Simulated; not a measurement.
# AlAs (F-43m): optical mode 1 T2, doublet against strain, fitted and tested on a withheld row

System: AlAs (F-43m), 1 Al and 1 As in the cell. From the study “AlAs (F-43m): modes against biaxial strain in the (111) plane”.

Method: DFT PBE, scalar-relativistic, plane waves, PAW; PAW set soft_1. Settings shared by all rows: cutoff 420 eV. With the field response the log warns that the k mesh is coarse for the force constants too, so the frequencies are to be taken as unconverged. These are harmonic frequencies at zero temperature: anharmonic shifts, linewidths and thermal expansion are left out. Only the zone centre was solved, so an instability at another wavevector cannot show here.

Without the LO-TO term; optical modes are counted from below at rest and tracked from member to member by their patterns, and modes that stay within 0.3 cm⁻¹ of each other stand once; labels, where given, are those at rest; the edges not held and the atoms are relaxed in each cell.

Results; the value marked ? is withheld:

```csv
strain (%),"optical mode 1 T2, doublet (cm⁻¹)"
-4,371.02
-3,365.37
-2,?
-1,352.50
0,345.39
1,337.84
2,329.98
3,321.83
4,313.44
```

Q: What optical mode 1 T2, doublet should the row at strain = -2 % hold? Fit a suitable law to the other rows.

**Law.** A mode that keeps its pattern shifts smoothly with strain, linearly at first; a cubic holds the slope and its change. In symbols, ω = c0 + c1 x + c2 x² + c3 x³, x in %, with optical mode 1 T2, doublet in cm⁻¹.

**Fit.** Least squares on 8 rows gives c0 = 345.373, c1 = -7.3361, c2 = -0.19659 and c3 = 0.0086861.

```csv
strain (%),computed,fit,computed − fit
-4,371.02,371.016,0.004
-3,365.37,365.377,-0.007
-1,352.50,352.504,-0.004
0,345.39,345.373,0.017
1,337.84,337.849,-0.009
2,329.98,329.984,-0.004
3,321.83,321.830,0.000
4,313.44,313.439,0.001
```

At zero strain the mode shifts by -7.34 cm⁻¹, or -2.12 %, for each percent of strain.

**Prediction.** At strain = -2 % the law predicts 359.189 cm⁻¹. The computed value is 359.19 cm⁻¹, within one unit of its last digit of the prediction. The row lies between fitted rows, so this is an interpolation. The miss is of the size of the rounding of the printed values.

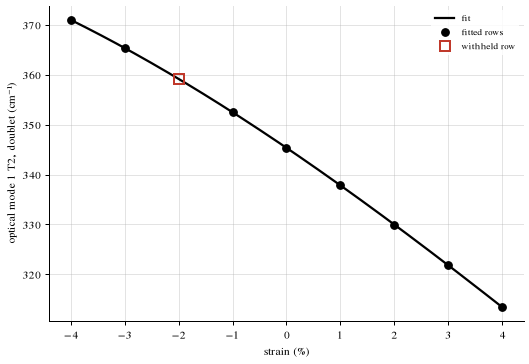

The rows, the fitted law and the withheld row.

Measured cost of this study's runs, whether or not they are used above (PBE, AlAs, 2 atoms, cutoff 420 eV), all on 4 threads of Intel Xeon Platinum 8375C at 2.90GHz (Ice Lake), shared host:

| run | k-mesh | runs | wall time |
| --- | --- | --- | --- |
| cell relaxation | 8×8×8 | 1 | 2.3 s |
| cell relaxation | 12×12×12 | 9 | 2.2 to 12 s each |
| DFPT phonons | 12×12×12 | 9 | 27 to 48 s each |

[Logs are printed without paths, hosts, clocks, repeated set-up lines and the standing remarks that a program may print on its own settings, such as how far it seeks lower states.]

[Hosts, paths, dates, database ids (printed as entryN), source tags and the programs' standing remarks are cut or masked in the printed files.]
